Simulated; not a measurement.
# H_O in HfO2 (P2_1/c), charge 0, part 2 of 2

Aim: the structure, spin and electronic states of H_O in HfO2 (P2_1/c) with charge 0. The model is a cell of 96 host atoms with 1 O taken out and 1 H put in.

Plane-wave PAW DFT, r2SCAN; relaxation and single points of a defect supercell.

So far: Set-up; Relaxation, r2SCAN.

### 2. Relaxation, r2SCAN (continued)

Level of this step: plane-wave PAW DFT, r2SCAN; relaxation of all atoms of a defect supercell; PAW set soft_1.

The steps of the relaxation:

```csv
step,energy less that of the first step (eV),largest force component (eV/Å)
1,0.0000,2.0337
2,-1.3390,1.1388
3,-2.0216,0.7155
4,-2.1137,0.3592
5,-2.1616,0.1559
6,-2.1712,0.0726
7,-2.1739,0.0261
8,-2.1737,0.0366
9,-2.1745,0.0115
```

Relaxation step 8 was tried and not accepted.

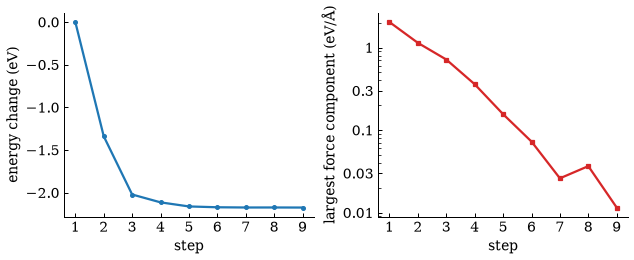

Energy and largest force along the relaxation.

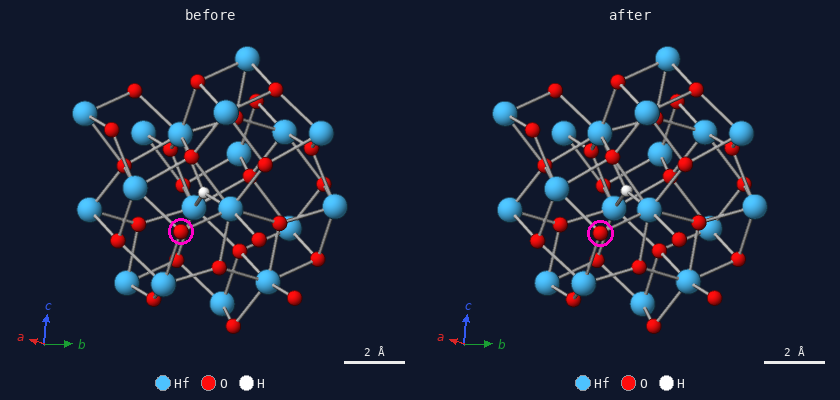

Before and after: the atoms that start within 5 Å of the centre. O78, which moves most, is ringed if it is among them.

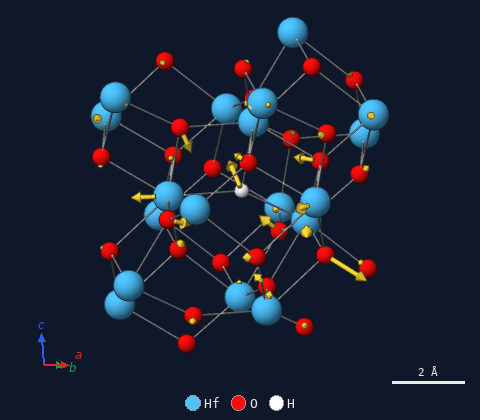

Displacements in the relaxation from the typed sites near the centre, exaggerated, the mean shift taken out; the longest in the cell stands for 0.14 Å.

The atoms that moved most (Å, from the sites as typed, ahead of the random displacement, the mean shift of all atoms taken out):

```csv
atom,dx,dy,dz,length
O78,0.123,0.022,-0.062,0.139
H84,-0.081,0.045,0.080,0.122
Hf2,-0.068,-0.036,-0.008,0.077
O91,-0.073,-0.007,0.007,0.073
Hf50,-0.060,0.019,-0.019,0.066
Hf73,0.036,-0.043,-0.034,0.065
O35,-0.020,-0.053,0.031,0.064
O22,0.018,0.023,-0.054,0.062
```

The largest force component ends at 0.0115 eV/Å, within the tolerance of 0.02 eV/Å. The energy fell by 2.17 eV, counted from the randomly displaced start.

Neighbours of H84 at the end:

```csv
atom,distance (Å)
Hf73,2.091
Hf2,2.098
Hf88,2.167
O22,2.463
O91,2.507
O93,2.668
O35,2.743
O81,2.830
O11,2.830
O43,2.876
O30,2.885
```

### 3. Single point

The relaxed structure is kept and the sampling changed to a 2×2×2 shifted mesh. This run also reports how far each state near the gap is spread, and the spin density at the nuclei.

The sampling is now a 2×2×2 shifted mesh.

File q0_M1.point/input.yaml:

```yaml
crystal:
  checkpoint: "../q0_M1.relax.run"
  host: checkpoint
basis:
  ecutwfc: 500
  xc_grid: 2
hamiltonian:
  xc: r2scan
  pseudopotentials: { kind: paw, paw: { folder: soft_1 } }
kpoints:
  mp_grid: { grid: [2, 2, 2], shift: [0.5, 0.5, 0.5] }
magnetization:
  spin_polarized: true
  initial_magnetization: 1
  spin_locking: { lock_magnetization: hard }
scf:
  occupations: { method: fermi_dirac, width: 0.01 }
  max_iter: 100
output:
  forces: true
  eigenvalues: true
  charged_corrections:
    epsilon: [[5.04, 0.0, 0.14], [0.0, 5.07, 0.0], [0.14, 0.0, 4.75]]
    static_epsilon: [[20.65, 0.0, 1.35], [0.0, 18.84, 0.0], [1.35, 0.0, 15.26]]
    defect_position: [0.534971, 0.583262, 0.422132]
  eigenstates: { localisation: true }
  populations: true
  efg: {}
checkpoint:
  read: "../q0_M1.relax.run"
  write: "../q0_M1.point.run"
  compress: false
  write_wavefunctions: false
  write_every: 100000
```

Launch:

```sh
$ dft run input.yaml --threads 5 --pin off --max-ram 37683MiB --backend cuda --events-out ev --progress --plain --runs-dir out
```

Numbers of over 12 decimals in the logs are rounded to 6 here.

Log:

```text
[...]
crystal.checkpoint: the structure is that of <dir>, a `relax` run, at its step 9: its result, under r2scan at a charge of 0 e; 96 atoms read, 0 with a starting moment; crystal.structure_sha256 for this input is
Hf: output.efg is read without spin–orbit coupling, which moves field gradients at and beside such atoms by some per cent and up to a factor of two; PAW files take it under magnetization.noncollinear and magnetization.spin_orbit
[...]
concurrent solve slots: 4 of 5 are kept, ahead of what memory takes: no pass of the eigensolver takes more rounds on 4
[...]
GPU FFT provider: cuFFT
GPU libraries: cuBLAS 13.8.2, cuFFT 12.4.0, cuSOLVER 12.3.4
Crystal: 96 atoms, lattice volume = 1107.655 Å³
Basis set: ecut = 500 eV, 28081 PW (Γ), exchange–correlation on 150×160×160 points (8 copies of the dense FFT grid, shifted against one another)
Bands: 728, of which v1, the nominal top of the filled ones, is band 606 counted from 1 (605 counted from 0)
Symmetry: 1 space group operations
[...]
k-points: 4 of 8 (time reversal used)
[...]
Stability of the state it starts from, as read at its close in the collinear treatment: not read, because the mixer in use, unlike msr1, does not test its closes by its own steps (another_mixer); its run was given moments
Starting moments: Σ|m| = 1 μB on 96 of 96 sites; this step starts from the density that it was given
[...]
GPU buffer pool allocated for 480000 grid points (all kernels)
[...]
SCF iter   7: F=-539512.673265 eV  HF=-539512.673265 eV  |F-HF|=6.98e-9  |Δ(HF+E_count)|=   1.36e-8  Δρ=9.92e-7 (↑9.92e-7 ↓9.63e-7)  dr2=4.25e-8  dr2_τ=3.60e-10  dr2_m=9.78e-11  M=1.000 μB ∫|m|=1.071 μB  ethr=6.82e-12  ⟨swp⟩=4.0  Hψ=16418  notcnv=0
SCF 1 converged in 7 iterations: F = -539512.673265 eV  dr2 = 4.25e-8
[...]
some or all of what a close reads of its open shells is tried by no SCF: some or all of their fillings by name were not asked, since the model of its bands would take too long in so large a cell. [...]
this state was not tested for a lower state beside it, because the mixer in use, unlike msr1, does not test its closes by its own steps (another_mixer; see scf.mixing.algorithm and scf.lower_state_search)
SCF converged after 7 iterations
Magnetization: 1.0000 μB (606.0000 up, 605.0000 down)
Absolute magnetization: 1.0850 μB (∫|ρ↑−ρ↓|, with the PAW one-centre terms)
[...]
Per-site moments (μB) at R_I (Å): [(0.000395115, 0.835352), (0.00658178, 0.837196), (0.00126599, 0.839848), [... 93 left out ...]
Free energy (F): -539512.673265 eV
[...]
Internal energy: -539512.673265 eV  (E = F + TS)
E sigma→0 (E₀):  -539512.673265 eV
Fermi energy:    16.934687 (↑ 16.947177, ↓ 14.838455) eV
[...]
--- Forces (eV/Å), atoms counted from 1 ---
  atom   1  Hf     0.00197356     0.00260515     0.00134094
  atom   2  Hf     0.00881582     0.00998013     0.00073817
  [... 8 atoms left out ...]
  atom  11  O     -0.00088834    -0.00889713    -0.00614046
  [... 10 atoms left out ...]
  atom  22  O     -0.00183103    -0.00542648     0.00283351
  [... 12 atoms left out ...]
  atom  35  O     -0.01113179     0.00021347     0.00461770
  [... 37 atoms left out ...]
  atom  73  Hf     0.00525727    -0.00783593     0.00453482
  [... 7 atoms left out ...]
  atom  81  O     -0.00104774     0.00694015     0.00052526
  [... 2 atoms left out ...]
  atom  84  H     -0.00496467     0.00474722     0.00131561
  [... 3 atoms left out ...]
  atom  88  Hf    -0.00833671    -0.00512380    -0.00223770
  [... 2 atoms left out ...]
  atom  91  O      0.00080570    -0.00414110     0.00231473
  [... 1 atom left out ...]
  atom  93  O      0.00051400     0.00119798    -0.00358333
  [... 3 atoms left out ...]
  max |Σ_I F_I| component: 1.50e-3 eV/Å
--- PAW observables at the nuclei: V_zz in 10²¹ V/m², potentials from the cell's mean, atoms counted from 1 ---
  [... 2 lines on atoms farther from the defect left out ...]
  atom   2  Hf V_zz =   +24.893975   η = 0.6028   by run symmetry: allowed
            electrostatic potential = -14184.816437 V   contact ρ = 8672073.667063 e/Å³   contact ρ_s (e/Å³): all electrons -0.243387, valence -0.258560
  [... 16 lines on atoms farther from the defect left out ...]
  atom  11  O  V_zz =    +1.370994   η = 0.5265   by run symmetry: allowed
[...]
atom  22  O  V_zz =    -2.181189   η = 0.8873   by run symmetry: allowed
[...]
atom  35  O  V_zz =    -1.262105   η = 0.9592   by run symmetry: allowed
[...]
atom  73  Hf V_zz =   +25.457508   η = 0.2695   by run symmetry: allowed
[...]
atom  81  O  V_zz =    -1.050981   η = 0.9668   by run symmetry: allowed
[...]
atom  84  H  V_zz =    -0.702680   η = 0.7420   by run symmetry: allowed
[...]
atom  88  Hf V_zz =   +23.894865   η = 0.6155   by run symmetry: allowed
[...]
atom  91  O  V_zz =    +1.361616   η = 0.8182   by run symmetry: allowed
[...]
atom  93  O  V_zz =    -1.548913   η = 0.6839   by run symmetry: allowed
[...]
--- Band table (eV; the first three rows and the last of 8) ---
[...]
[... further k-points left out ...]
--- Löwdin populations: 96 sites ---
  site symbol       q [e]    m [muB]
     0     Hf     24.4991     0.0018
     1     Hf     24.5603     0.0285
  [... 8 atoms left out ...]
    10      O      6.6800     0.0035
  [... 10 atoms left out ...]
    21      O      6.6785    -0.0003
  [... 12 atoms left out ...]
    34      O      6.6824     0.0015
  [... 37 atoms left out ...]
    72     Hf     24.7279     0.4587
  [... 7 atoms left out ...]
    80      O      6.6651     0.0071
  [... 2 atoms left out ...]
    83      H      1.2938    -0.0024
  [... 3 atoms left out ...]
    87     Hf     24.5547     0.0189
  [... 2 atoms left out ...]
    90      O      6.7017     0.0080
  [... 1 atom left out ...]
    92      O      6.6828     0.0060
  [... 3 atoms left out ...]
  spilling = 0.002700 (of n_electrons = 1211.000000)
```

Wall time 45 s (1 × NVIDIA H100 80GB HBM3 with 5 threads of AMD EPYC 7R13 (Zen 3), shared host); peak memory 5.2 GiB; 3.1 min of CPU time.

Reading the cycles: dr2 is the Hartree energy of the density residual (eV), the measure of convergence; HF is the Harris–Foulkes estimate of the energy, which meets the free energy F at convergence.

Under r2SCAN at a 2×2×2 shifted mesh the largest force component on this structure is 0.01 eV/Å.

From eigenstates.tsv, first k-point; energies on the run's zero. The participation number counts the atoms that a state is spread over, of 96; bands count from 0.

```csv
spin,band,energy (eV),occupation,participation,largest share on,share
down,599,12.077,1.00,43.3,O57,0.06
down,600,12.098,1.00,41.9,O35,0.06
down,601,12.159,1.00,59.1,O34,0.03
down,602,12.204,1.00,34.0,O59,0.05
down,603,12.348,1.00,19.0,O47,0.08
down,604,12.447,1.00,20.1,O36,0.07
down,605,17.263,0.00,38.9,Hf2,0.08
down,606,17.334,0.00,60.7,Hf61,0.04
down,607,17.425,0.00,52.5,Hf27,0.05
down,608,17.497,0.00,53.5,Hf2,0.06
down,609,17.642,0.00,54.4,Hf2,0.04
up,600,12.092,1.00,43.7,O35,0.05
up,601,12.155,1.00,59.1,O34,0.03
up,602,12.200,1.00,33.3,O95,0.05
up,603,12.342,1.00,18.8,O47,0.08
up,604,12.445,1.00,20.0,O36,0.07
up,605,16.638,1.00,9.2,Hf73,0.27
up,606,17.302,0.00,63.0,Hf2,0.05
up,607,17.363,0.00,60.6,Hf2,0.05
up,608,17.468,0.00,55.3,Hf2,0.06
up,609,17.609,0.00,54.5,Hf73,0.04
up,610,17.643,0.00,47.3,Hf2,0.08
```

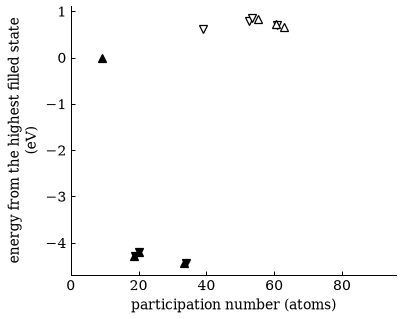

States next to the filling edge at the first k-point: energy against spread. Filled marks are occupied, open marks empty; triangles up and down are the spins.

Under r2SCAN at the first k-point of a 2×2×2 shifted mesh, the highest filled state is spin up, spread over 9 of 96 atoms, and the lowest empty one, 0.63 eV above it, is spin down, spread over 39 of 96 atoms.

Löwdin populations of the atoms near the centre, and their excess over far atoms of the same element, which can also hold differences between inequivalent host sites (the log counts sites from 0):

```csv
atom,distance from the centre (Å),electrons,excess
H84,0.12,1.294,-
Hf73,2.04,24.728,0.232
Hf2,2.13,24.560,0.065
Hf88,2.20,24.555,0.059
O91,2.47,6.702,0.002
O22,2.51,6.678,-0.021
O81,2.75,6.665,-0.034
O35,2.77,6.682,-0.017
```

The largest moments in the atoms' spheres: Hf73 0.14, Hf50 0.04, O78 0.03, Hf76 0.02, O91 0.01, O56 0.01 μB.

Isotropic hyperfine couplings from the contact spin densities (Fermi contact term with core polarisation, no dipolar part), the largest:

```csv
atom,isotope,distance from the centre (Å),contact spin density (e/Å³),A (MHz)
Hf73,177Hf,2.04,-1.93,-51.9
Hf50,177Hf,3.51,-0.830,-22.3
Hf75,177Hf,5.19,0.740,19.9
H84,1H,0.12,-0.0226,-14.9
Hf87,177Hf,4.24,0.470,12.6
Hf76,177Hf,3.73,-0.354,-9.5
Hf51,177Hf,5.78,0.319,8.6
O93,17O,2.77,0.0897,-8.1
Hf2,177Hf,2.13,-0.243,-6.5
O53,17O,2.93,0.0653,-5.9
```

From the caveats of place-levels on the r2SCAN run of this state at a 2×2×2 shifted mesh, each cut to its opening words:

- charge 0 (1 μB): flagged: stability check not made

### 4. Results

```
charge                                                                 : 0
total moment                                                           : 1.00 μB, locked in the input
energy gained in the first finished relaxation of this state as set up : 2.17 eV, from the randomly displaced start
largest displacement from the ideal sites                              : 0.14 Å
neighbours of H84                                                      : Hf 2.09, Hf 2.10, Hf 2.17, O 2.46, O 2.51, O 2.67 Å
move of H84 off its site                                               : 0.12 Å
highest filled state at the first k-point                              : spin up, spread over 9 of 96 atoms
lowest empty state at the first k-point                                : 0.63 eV above it, spin down, spread over 39 of 96 atoms
largest contact hyperfine coupling                                     : -52 MHz (177Hf, Hf73)
```

What this shows: At charge 0 the cell relaxes by 2.17 eV from its start (a figure that depends in part on that start) in its first finished relaxation; after the last one (r2SCAN) atoms stand up to 0.14 Å from the ideal sites; at the first k-point the highest filled state is spread over 9 of 96 atoms and the lowest empty one lies 0.63 eV above it. place-levels (r2SCAN) holds charge 0 at 1 μB, and puts (+1/0) at 4.45 eV and (0/−1) at 4.56 eV above the valence top, with a gap of 4.60 eV. The energy fell by 2.175 eV from the randomly displaced start; against the sites as typed, O78 ends farthest off, by 0.14 Å, once the mean shift is taken out. Limits: r2SCAN makes the gap too small and tends to spread out bound carriers; spin–orbit coupling, which can matter with heavy atoms, is left out.

[Logs are printed without paths, hosts, clocks, repeated set-up lines and the standing remarks that a program may print on its own settings, such as how far it seeks lower states.]

[Hosts, paths, dates, database ids (printed as entryN), source tags and the programs' standing remarks are cut or masked in the printed files.]

[A defect's name tells the site on which it was built; relaxed atoms can leave that site.]

[For some hosts the program warned that the k-mesh of the response run may be too coarse for force constants and the static dielectric constant; such warnings are not shown here.]
